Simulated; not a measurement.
# Relaxation around Mo on the Ge site in Ge₃N₄

Mo on the Ge site in Ge₃N₄, a crystal with space group P6₃/m: neutral, in a supercell of 56 atoms whose total spin moment was set to 2 μB. The atoms were relaxed with PBEsol.

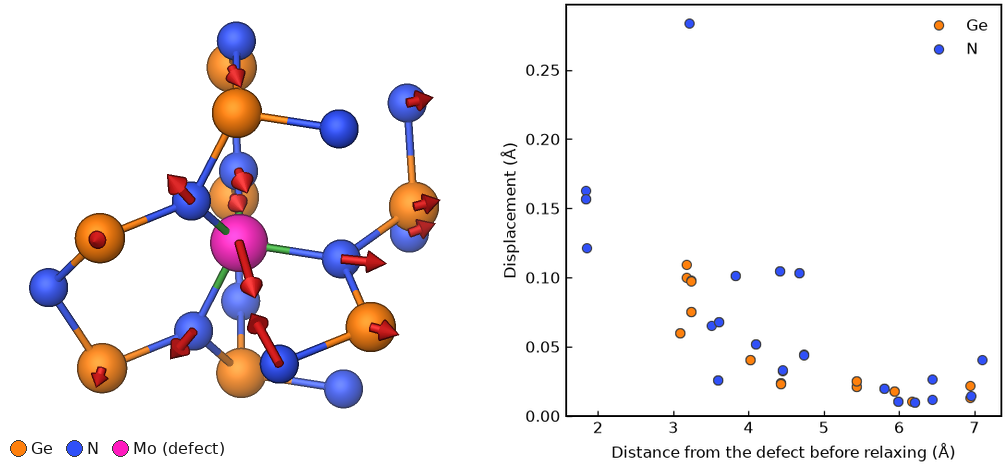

Left: the surroundings of the defect before relaxing, with arrows 5 times as long as the displacements. Right: how far each other atom moves.

The nearest neighbours of the Mo atom are four N. Their distance from it grows from 1.84 to 1.95 Å on average. They don't all do so alike: afterwards they lie between 1.89 and 2.02 Å away. Mo itself leaves the site's centre by 0.29 Å. The largest displacement of another atom is 0.28 Å; beyond 4.0 Å, half the shortest distance between a defect and its periodic image, no atom moves by more than 0.11 Å.

Measured cost: 2.4 min on 4 threads of Arm Neoverse V1, shared host (relaxation of atoms, PBEsol, spin-polarised, Ge23MoN32, 56 atoms, k-mesh 1×1×1, cutoff 420 eV).
